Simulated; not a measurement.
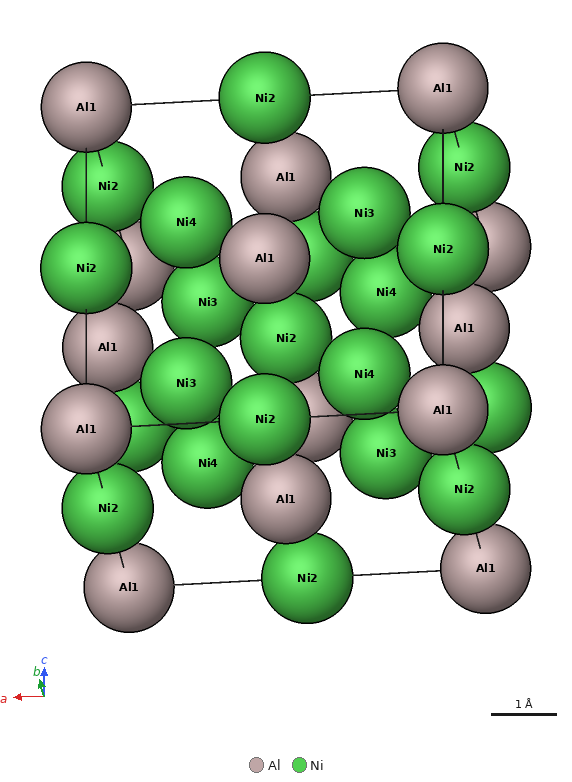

Figure 1. The structure (spheres-only view of the cell 4 times as large as that of the calculation, set on its symmetry axes, seen at an oblique angle; atoms are numbered from 1 in the order of the input).

**Single-point calculation, with input and output: AlNi₃ (part 1 of 3)**

System: AlNi₃ (4 atoms in the cell).
Method: DFT r2SCAN, scalar-relativistic, plane waves, PAW, spin-polarised.

The structure was made by swapping elements on the sites of another compound; it need not be a known phase. It belongs to a series of runs on one base structure; here: Cu -> Ni on all its sites, cell and atoms relaxed. Figures and captions count atoms from 1; the log counts them from 0 in places.

## Output
```
Engine: dft, aarch64-unknown-linux-gnu
Pseudopotentials: kind: paw
Pseudopotential: Al, paw, valence charge 3, recommended cutoff 500 eV (meta_gga), Al.paw
Pseudopotential: Ni, paw, valence charge 18, recommended cutoff 500 eV (meta_gga), Ni.paw
Functional definition: r2SCAN
  parameter k0 = 0.174
  parameter k1 = 0.065
  parameter a1 = 4.9479
  exchange = r2scan_x(k0 = k0, k1 = k1, a1 = a1)
  correlation = r2scan_c
Crystal: 4 atoms, lattice volume = 43.921 Å³
Basis set: ecut = 500 eV, 1139 PW (Γ), exchange–correlation on 120×120×120 points (64 copies of the dense FFT grid, shifted against one another)
Bands: 38, of which v1, the nominal top of the filled ones, is band 29 counted from 1 (28 counted from 0)
Symmetry: 48 space group operations
Space group: Fm-3m (ITA 225), of the structure as read, at distance tolerance 3.5e-5 Å
Magnetic group: BNS 225.116 (UNI 1618), of the structure as read, at distance tolerance 3.5e-5 Å
k-points: 16 of 216
Non-local potential: Al, projectors of the file, l = 0: 2, l = 1: 2, l = 2: 1
Non-local potential: Ni, projectors of the file, l = 0: 3, l = 1: 2, l = 2: 3, l = 3: 1
PAW form: soft (Blöchl's): semilocal exchange-correlation on the pseudo side does not see the compensation charge
PAW frozen core: Al, regenerated for the run's functional (the file was generated under x = pbe(κ = 0.804, μ = 0.2195149727645171), c = pbe(β = 0.06672455060314922))
PAW frozen core: Ni, regenerated for the run's functional (the file was generated under x = pbe(κ = 0.804, μ = 0.2195149727645171), c = pbe(β = 0.06672455060314922))
PAW one-centre angular grid: Al, 302 points (default); XC on 160 Gauss nodes
PAW one-centre angular grid: Ni, 590 points (default); XC on 160 Gauss nodes
Initial density: superposition of atomic densities (chi_scale 0.1, normalization cell)
Starting moments: Σ|m| = 6 μB on 3 of 4 sites
Initial wavefunctions: pseudopotential atomic-orbital guess
Functional: x = r2scan, c = r2scan; τ floored in thin density (d = 2e-4 eV/Å³)
iter 1 solved again at ethr=2.82e-3 eV; its pass at ethr=3.10e-3 eV (dr2=1.61e0 eV) is discarded
```

The r2SCAN single point behind this (4 atoms in its input) took 24 s of wall time on one thread of Arm Neoverse V2, with a peak memory of 0.44 GiB. Command: `dft run input.yaml --threads 1 --pin off --max-ram 2560MiB --backend cpu --events-out ev --progress --plain --runs-dir out`. The host was shared, so the time is rough. The program was a development build.
